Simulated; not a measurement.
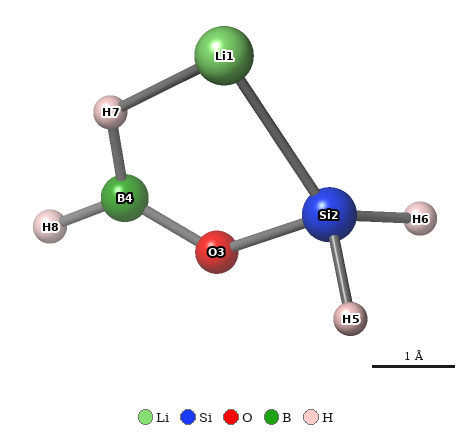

**Figure 1.** The structure (ball-and-stick view, seen at a tilt; atoms are numbered from 1 in the order of the input). Sticks mark near contacts. Bond lengths as drawn: B–H 1.20 to 1.25 Å, B–O 1.31 Å, H–Li 1.95 Å, H–Si 1.50 Å, Li–Si 2.45 Å and O–Si 1.76 Å.

**Single-point calculation of LiBSiH4O**

- system: LiBSiH4O
- method: RKS PBE0-D4/def2-TZVPP

The geometry is a minimum found at another level. The geometry comes from this level: PBE0-D4/def2-TZVP.

### Input file
```yaml
crystal:
  periodic: [false, false, false]
  atoms:
    - {symbol: Li, position_ang: [-2.094524, 0.442953, 0.062988]}
    - {symbol: Si, position_ang: [0.193545, 1.328012, 0.003287]}
    - {symbol: O, position_ang: [0.768546, -0.338526, -0.024497]}
    - {symbol: B, position_ang: [0.003203, -1.405516, -0.009530]}
    - {symbol: H, position_ang: [0.999644, 1.892489, 1.140643]}
    - {symbol: H, position_ang: [0.933474, 1.908323, -1.170489]}
    - {symbol: H, position_ang: [-1.240358, -1.304083, 0.026745]}
    - {symbol: H, position_ang: [0.436481, -2.523653, -0.029157]}
basis:
  gaussian: {orbitals: def2-TZVPP}
hamiltonian: {xc: pbe0, dispersion: d4}
output: {orbitals: {seedname: orbitals}}
```

Hardware: 2 threads of Arm Neoverse V2, 23 GiB of memory available, shared host.

Launched with:
```bash
dft run in.yaml --threads 2 --pin off --events-out ev --progress --plain --max-ram 4352MiB
```

### What the program printed
```
Functional definition: PBE0
  name "PBE0"
  cite "Adamo & Barone, J. Chem. Phys. 110, 6158 (1999) doi:10.1063/1.478522"
  cite "Perdew, Burke & Ernzerhof, Phys. Rev. Lett. 77, 3865 (1996) doi:10.1103/PhysRevLett.77.3865"
  parent pbe
  parameter a = 0.25
  parameter kappa = 0.804
  parameter beta = 0.06672455060314922
  exchange = (1 - a)*pbe_x(kappa = kappa, mu = beta*pi^2/3) + a*exact_x
  correlation = pbe_c(beta = beta)
992 factors; their error is unknown
mean field evaluation 1: about -10861.3478 eV, gradient 5.1e1 eV
mean field evaluation 2: about -10835.7338 eV, gradient 1.2e2 eV
mean field evaluation 4: about -10866.2772 eV, gradient 4.0e0 eV
mean field evaluation 8: about -10866.3156 eV, gradient 3.7e-2 eV
mean field evaluation 16: about -10866.3337 eV, gradient 5.5e-5 eV
mean field -10866.33369805 eV, -399.3303979377 hartree, gradient 5.5e-5 eV, S^2 0.000000; 0 other end points of the search recorded, 0 dependent functions left out
reference -10866.33374487 eV, -399.3303996583 hartree; 17, 17 occupied and 162, 162 virtual orbitals, 992 factors
Total energy: -10866.45101990 eV, -399.3347094363 hartree
```

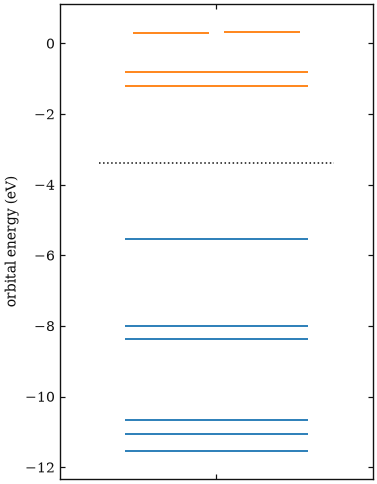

**Figure 2.** Orbital energies near the frontier; the dotted line parts filled from empty levels, and levels within 0.02 eV of each other stand side by side. Highest filled −5.55 eV, lowest empty −1.20 eV, 4.35 eV apart.

### Summary

```csv
quantity,value
outcome,converged
total energy,−10866.4510 eV
mean-field energy,−10866.3337 eV
dispersion energy,−0.1173 eV
SCF solution under orbital rotations,stable
HOMO,−5.55 eV
LUMO,−1.20 eV
wall time,2.3 s (CPU time 4.3 s)
peak memory,0.35 GiB
```
